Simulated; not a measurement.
# Anharmonic phonons and stability of ThTe (Pm-3m)

How do the phonons of ThTe change with temperature at fixed cell?

Calculated with an electronic-structure code; DFT LDA, scalar-relativistic, plane waves, PAW.

### Step 1. Starting point

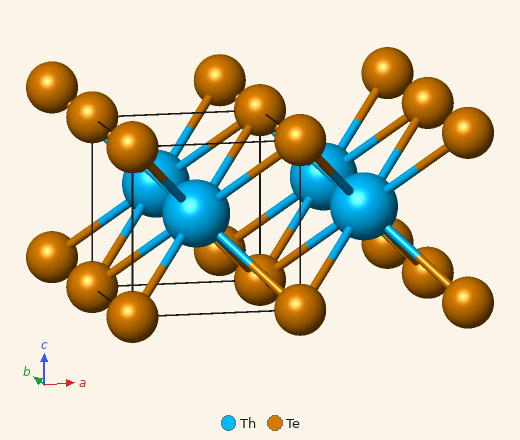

The starting structure, seen slightly off an axis (thorium blue, tellurium orange). 2×2×1 cells are drawn. Some periodic images of atoms are drawn too.

As a file:

```cif
data_structure
_symmetry_space_group_name_H-M 'P 1'
_symmetry_Int_Tables_number 1
_cell_length_a 3.8380
_cell_length_b 3.8380
_cell_length_c 3.8380
_cell_angle_alpha 90.000
_cell_angle_beta 90.000
_cell_angle_gamma 90.000
_cell_volume 56.53
loop_
_atom_site_label
_atom_site_type_symbol
_atom_site_fract_x
_atom_site_fract_y
_atom_site_fract_z
_atom_site_occupancy
Th1 Th 0.50000 0.50000 0.50000 1
Te2 Te 0.00000 0.00000 0.00000 1
```

### Step 2. Probe on a coarse mesh

A cheap single point shows whether the cell is a metal or an insulator and how far it is from rest; that sets the k-mesh and the occupations of what follows.

input.yaml

```yaml
crystal:
  lattice:
    - [3.838, 0.0, 0.0]
    - [0.0, 3.838, 0.0]
    - [0.0, 0.0, 3.838]
  atoms:
    - { symbol: Th, position: [0.5, 0.5, 0.5] }
    - { symbol: Te, position: [0.0, 0.0, 0.0] }
kpoints:
  mp_grid: { grid: [6, 6, 6] }
hamiltonian:
  xc: lda
scf:
  occupations: { method: gaussian, width: 0.1 }
output:
  forces: true
  stress: true
  eigenvalues: true
```

Run with:

```bash
dft run input.yaml --threads 18 --pin off --max-ram 92160MiB --backend cuda --events-out ev --progress --plain --runs-dir out --max-vram 78GiB
```

Numbers of over 12 decimals in the logs are rounded to 6 here.

Output:

```text
Engine: dft, aarch64-unknown-linux-gnu
Pseudopotentials: kind: paw
Pseudopotential: Th, paw, valence charge 12, recommended cutoff 420 eV (normal), Th.paw
Pseudopotential: Te, paw, valence charge 16, recommended cutoff 420 eV (normal), Te.paw
Functional definition: SPW92
  exchange = slater_x
  correlation = pw_c
device memory: the entry about to start is reckoned to put 0.8 GiB on a device that reports 171.3 GiB free (of which the cap on the GPU budget leaves the run 78.0 GiB)
GPU FFT provider: cuFFT
GPU libraries: cuBLAS 13.8.1, cuFFT 12.4.0, cuSOLVER 12.3.2
GPU matrix products: emulated (plane waves: as basis.precision tells), large ones in fixed point in workspaces of 1.00 GiB
Crystal: 2 atoms, lattice volume = 56.535 Å³
Basis set: ecut = 420 eV, 1141 PW (Γ)
Bands: 18, of which v1, the nominal top of the filled ones, is band 14 counted from 1 (13 counted from 0)
Symmetry: 48 space group operations
Space group: Pm-3m (ITA 221), of the structure as read, at distance tolerance 3.8e-5 Å
k-points: 20 of 216
Non-local potential: Th, projectors of the file, l = 0: 3, l = 1: 2, l = 2: 2, l = 3: 3
Non-local potential: Te, projectors of the file, l = 0: 2, l = 1: 2, l = 2: 2, l = 3: 2
PAW form: soft (Blöchl's): semilocal exchange-correlation on the pseudo side does not see the compensation charge
PAW frozen core: Th, regenerated for the run's functional, and the local potential with it (the file was generated under x = pbe(κ = 0.804, μ = 0.219515), c = pbe(β = 0.066725))
PAW frozen core: Te, regenerated for the run's functional, and the local potential with it (the file was generated under x = pbe(κ = 0.804, μ = 0.219515), c = pbe(β = 0.066725))
PAW one-centre angular grid: Th, 590 points (default); XC on 64 Gauss nodes
PAW one-centre angular grid: Te, 590 points (default); XC on 64 Gauss nodes
Initial density: superposition of atomic densities (neutral atoms: chi_scale 0, normalization atom), corrected by the library's trained network
Initial wavefunctions: pseudopotential atomic-orbital guess
GPU buffer pool allocated for 19683 grid points (all kernels)
GPU transforms: local potential and band sums: pruned to the plane-wave sphere, on 25×25×25
Functional: x = slater, c = lda
SCF iter   1: F=—  HF=-19701.922206 eV  |F-HF|=—  |Δ(HF+E_count)|=         —  Δρ=6.66e-3  dr2=1.47e-2  ethr=1.77e-3  ⟨swp⟩=4.8  Hψ=1716  notcnv=0
preconditioner: auto → Resta (q_TF=auto, 2.427 Å⁻¹)  ε∞=4.2  [insulator: Δε(μ)=0.511 eV  Ē_g=10.996 eV  σ=0.100 eV  W_gap=1.00  n_scr=18 (ndim 8)  ℏωp=19.8 eV  f_vac=0.000  D(μ)=0.00/eV (n_scr^D=0)  ε∞_Penn≈4.2]
SCF iter   2: F=—  HF=-19701.919484 eV  |F-HF|=—  |Δ(HF+E_count)|=   2.72e-3  Δρ=3.65e-3  dr2=4.61e-3  ethr=5.25e-5  ⟨swp⟩=1.6  Hψ=575  notcnv=0
SCF iter   3: F=—  HF=-19701.918477 eV  |F-HF|=—  |Δ(HF+E_count)|=   1.01e-3  Δρ=4.27e-4  dr2=1.13e-4  ethr=1.65e-5  ⟨swp⟩=1.6  Hψ=412  notcnv=0
SCF iter   4: F=—  HF=-19701.918449 eV  |F-HF|=—  |Δ(HF+E_count)|=   2.78e-5  Δρ=7.06e-5  dr2=1.91e-6  ethr=4.03e-7  ⟨swp⟩=2.0  Hψ=439  notcnv=0
SCF iter   5: F=—  HF=-19701.918442 eV  |F-HF|=—  |Δ(HF+E_count)|=   7.61e-6  Δρ=2.07e-5  dr2=2.64e-7  ethr=6.84e-9  ⟨swp⟩=2.0  Hψ=644  notcnv=0
SCF iter   6: F=-19701.918441 eV  HF=-19701.918441 eV  |F-HF|=7.72e-9  |Δ(HF+E_count)|=   5.04e-8  Δρ=4.35e-6  dr2=1.38e-8  ethr=3.57e-10  ⟨swp⟩=7.5  Hψ=2261  notcnv=0
SCF 1 converged in 6 iterations: F = -19701.918441 eV  dr2 = 1.38e-8
  greatest PAW one-centre occupation: 0.999 electrons in one spin orbital (limit 2), on the Te atom at site 1 (counted from 0), in its partial waves of l = 2
SCF converged after 6 iterations
Free energy (F): -19701.918441 eV
Harris-Foulkes:  -19701.918441 eV  (|F-HF|=7.72e-9)
Internal energy: -19701.918418 eV  (E = F + TS)
E sigma→0 (E₀):  -19701.918430 eV
Entropy (-TS):   -0.000023 eV (-0.012 meV/atom)
Fermi energy:    15.263707 eV
--- Per-component energies (eV) ---
  E_band       = -185.064125
  E_kinetic    = 408.898115
  E_local      = -1365.968212  (includes V_loc(G=0)·N_el)
  E_nonlocal   = -143.751691
  E_hartree    = 817.129895
  E_xc         = -511.719313
  E_vxc        = -285.990480  (∫ρ·V_xc dr)
  E_paw        = -16200.716403  (= ΣΔE_a)
  E_vpaw       = -432.509358  (= ΣTr[D̂ρ^β])
  E_aug_tail   = -0.000201  (compensation charges beyond the density's cutoff)
  E_ewald      = -2706.710148
  E_core_change = 0.919540  (= ΣΔE_core)
  E_smearing   = -0.000023  (= −TS)
  E_closure    = 0.000000  (closes the sum)
  Σ components = -19701.918441   (vs F -19701.918441, Δ=0.00e0)
--- Forces (eV/Å), atoms counted from 1 ---
  atom   1  Th     0.00000000     0.00000000    -0.00000000
  atom   2  Te    -0.00000000     0.00000000     0.00000000
  max |Σ_I F_I| component: 2.25e-23 eV/Å
--- Stress (GPa, compression-positive) ---
       -4.493578       0.000000       0.000000
        0.000000      -4.493578       0.000000
        0.000000       0.000000      -4.493578
  P = ⅓ Tr σ = -4.4936 GPa (-44.936 kbar)
--- Band table (eV; the first three rows and the last of 20) ---
  k-point 0: bands = [... 10 lower, 13.2241, 13.2241, 13.2534, 13.2534, 13.2534, 16.5245, 16.5245, 16.5245]
  k-point 1: bands = [... 10 lower, 11.4893, 13.0268, 13.0268, 13.3902, 14.3112, 16.3481, 16.5004, 16.5004]
  k-point 2: bands = [... 10 lower, 9.5871, 12.5783, 12.5783, 13.8277, 15.7852, 15.8684, 16.5299, 16.5299]
  k-point 19: bands = [... 10 lower, 9.4394, 9.4394, 9.4394, 16.6471, 16.6471, 16.6471, 17.2063, 17.2063]
```

The job ended after 0.86 s (1 × NVIDIA GB200 with 18 threads of Arm Neoverse V2, shared host; peak memory 1.1 GiB).

In the SCF lines HF is the Harris–Foulkes energy and dr2 the Hartree energy of the density residual, in eV; the loop may stop once dr2 is under the threshold and the program's other checks hold. Hψ counts applications of the Hamiltonian.

Numbers from this step:

| Property | Result |
| --- | --- |
| pressure | -4.494 GPa |
| volume per atom | 28.27 Å³/atom |
| gap on the k-mesh | 0 eV |

The start is under -4.5 GPa at this level and looks like a metal on this mesh.

### Step 3. The given cell once more, occupations Gaussian, smearing width 0.1 eV

The cell is kept at the size of the database entry and symmetry fixes every atom, so there is nothing to relax; the run only refines mesh or occupations.

input.yaml, as its differences from that of step 2:

```diff
@@ -9,3 +9,3 @@
 kpoints:
-  mp_grid: { grid: [6, 6, 6] }
+  mp_grid: { grid: [12, 12, 12] }
 hamiltonian:
```

The mesh is denser.

Output:

```text
[...]
GPU FFT provider: cuFFT
GPU libraries: cuBLAS 13.8.1, cuFFT 12.4.0, cuSOLVER 12.3.2
[...]
Crystal: 2 atoms, lattice volume = 56.535 Å³
Basis set: ecut = 420 eV, 1141 PW (Γ)
Bands: 18, of which v1, the nominal top of the filled ones, is band 14 counted from 1 (13 counted from 0)
Symmetry: 48 space group operations
[...]
k-points: 84 of 1728
[...]
GPU buffer pool allocated for 19683 grid points (all kernels)
[...]
SCF iter   1: F=—  HF=-19701.868773 eV  |F-HF|=—  |Δ(HF+E_count)|=         —  Δρ=6.10e-3  dr2=1.11e-2  ethr=1.77e-3  ⟨swp⟩=5.0  Hψ=7294  notcnv=0
[...]
SCF iter   6: F=-19701.866036 eV  HF=-19701.866036 eV  |F-HF|=1.12e-9  |Δ(HF+E_count)|=   2.51e-8  Δρ=3.90e-6  dr2=6.73e-9  ethr=3.57e-10  ⟨swp⟩=7.3  Hψ=8971  notcnv=0
SCF 1 converged in 6 iterations: F = -19701.866036 eV  dr2 = 6.73e-9
[...]
SCF converged after 6 iterations
Free energy (F): -19701.866036 eV
[...]
Internal energy: -19701.860925 eV  (E = F + TS)
E sigma→0 (E₀):  -19701.863480 eV
Entropy (-TS):   -0.005111 eV (-2.556 meV/atom)
Fermi energy:    15.272836 eV
[...]
--- Stress (GPa, compression-positive) ---
       -4.020932      -0.000000       0.000000
        0.000000      -4.020932       0.000000
        0.000000       0.000000      -4.020932
  P = ⅓ Tr σ = -4.0209 GPa (-40.209 kbar)
--- Band table (eV; the first three rows and the last of 84) ---
  k-point 0: bands = [... 10 lower, 13.2216, 13.2216, 13.2553, 13.2553, 13.2553, 16.5383, 16.5383, 16.5383]
  k-point 1: bands = [... 10 lower, 12.4913, 13.1947, 13.1947, 13.2639, 13.7306, 16.4936, 16.5287, 16.5287]
  k-point 2: bands = [... 10 lower, 11.4896, 13.0283, 13.0283, 13.3878, 14.3107, 16.3606, 16.5133, 16.5133]
  k-point 83: bands = [... 10 lower, 9.4398, 9.4398, 9.4398, 16.6594, 16.6594, 16.6594, 17.2227, 17.2227]
```

The job ended after 0.98 s (1 × NVIDIA GB200 with 18 threads; peak memory 1.1 GiB).

This step gave:

```
pressure : -4.021 GPa
```

The static pressure at this volume is -4.0 GPa, so this functional's own equilibrium cell is smaller.

### Step 4. Single point at the given cell, occupations Methfessel-Paxton, smearing width 0.2 eV

The cell is kept at the size of the database entry and symmetry fixes every atom, so there is nothing to relax; the run only refines mesh or occupations.

input.yaml, as its differences from that of step 3:

```diff
@@ -13,3 +13,3 @@
 scf:
-  occupations: { method: gaussian, width: 0.1 }
+  occupations: { method: methfessel_paxton, width: 0.2 }
 output:
```

Output:

```text
[...]
GPU FFT provider: cuFFT
GPU libraries: cuBLAS 13.8.1, cuFFT 12.4.0, cuSOLVER 12.3.2
[...]
Crystal: 2 atoms, lattice volume = 56.535 Å³
Basis set: ecut = 420 eV, 1141 PW (Γ)
Bands: 18, of which v1, the nominal top of the filled ones, is band 14 counted from 1 (13 counted from 0)
Symmetry: 48 space group operations
[...]
k-points: 84 of 1728
[...]
GPU buffer pool allocated for 19683 grid points (all kernels)
[...]
SCF iter   1: F=—  HF=-19701.865654 eV  |F-HF|=—  |Δ(HF+E_count)|=         —  Δρ=6.14e-3  dr2=1.13e-2  ethr=1.77e-3  ⟨swp⟩=4.5  Hψ=6993  notcnv=0
[...]
SCF iter   6: F=-19701.862851 eV  HF=-19701.862851 eV  |F-HF|=1.39e-9  |Δ(HF+E_count)|=   2.66e-8  S|Δr|=    0.00e0  Δρ=3.98e-6  dr2=7.00e-9  ethr=3.57e-10  ⟨swp⟩=7.6  Hψ=9085  notcnv=0
SCF 1 converged in 6 iterations: F = -19701.862851 eV  dr2 = 7.00e-9
[...]
SCF converged after 6 iterations
Stability not checked: this state was not tested for a lower state beside it, because cold or Methfessel-Paxton smearing, or corrected tetrahedra, fill the levels in a way that the test cannot read (fill_not_monotonic; see scf.lower_state_search)
Free energy (F): -19701.862851 eV
[...]
Internal energy: -19701.864516 eV  (E = F + TS)
E sigma→0 (E₀):  -19701.863267 eV
Entropy (-TS):   0.001665 eV (0.833 meV/atom)
Fermi energy:    15.277549 eV
[...]
--- Stress (GPa, compression-positive) ---
       -4.046167       0.000000       0.000000
       -0.000000      -4.046167       0.000000
        0.000000      -0.000000      -4.046167
  P = ⅓ Tr σ = -4.0462 GPa (-40.462 kbar)
--- Band table (eV; the first three rows and the last of 84) ---
  k-point 0: bands = [... 10 lower, 13.2217, 13.2217, 13.2552, 13.2552, 13.2552, 16.5371, 16.5371, 16.5371]
  k-point 1: bands = [... 10 lower, 12.4913, 13.1946, 13.1946, 13.2640, 13.7306, 16.4924, 16.5275, 16.5275]
  k-point 2: bands = [... 10 lower, 11.4896, 13.0282, 13.0282, 13.3879, 14.3107, 16.3595, 16.5121, 16.5121]
  k-point 83: bands = [... 10 lower, 9.4398, 9.4398, 9.4398, 16.6583, 16.6583, 16.6583, 17.2213, 17.2213]
```

It took 0.97 s on 1 × NVIDIA GB200 with 18 threads; peak memory 1 GiB.

This step gave:

- pressure: -4.046 GPa

The static pressure at this volume is -4.0 GPa, so this functional's own equilibrium cell is smaller.

### Step 5. An input with a fault

This input was changed on purpose, to see how the program answers.

input.yaml, the sections that differ from step 4:

```yaml
kpoints:
  mp_grid: { grid: [8, 8, 8] }
scf:
  occupations: { method: methfessel_paxton, width: 0.2 }
  max_iter: 80
output:
  eigenvalues: true
phonons:
  supercell: [2, 2, 2]
  dielectric: false
  self_consistent: { temperatures: [] }
# crystal, hamiltonian: as in step 4
```

Output:

```text
Error: YAML parse error: error: line 21 column 36: phonons.self_consistent.temperatures: must list at least one temperature in K, e.g. [100, 200, 300]
  --> <input>:21:36
   |
19 |   supercell: [2, 2, 2]
20 |   dielectric: false
21 |   self_consistent: { temperatures: [] }
   |                                    ^ phonons.self_consistent.temperatures: must list at least one temperature in K, e.g. [100, 200, 300]
```

Run time: 0.03 s. Hardware: 18 threads; peak memory 0.018 GiB.

The program refused the input before any cycle.

The program's message: “Error: YAML parse error: error: line 21 column 36: phonons.self_consistent.temperatures: must list at least one temperature in K, e.g. [100, 200, 300]
  --> <input>:21:36
   |
19 |   supercell: [2, 2, …”

The fault put into the input: no temperature.

[end of part 1 of 2]

[Logs are printed without paths, hosts, clocks, repeated set-up lines and the standing remarks that a program may print on its own settings, such as how far it seeks lower states.]

[Hosts, paths, dates, database ids (printed as entryN), source tags and the programs' standing remarks are cut or masked in the printed files.]

[A step with changed settings may run another functional than the one named; its input shows which.]
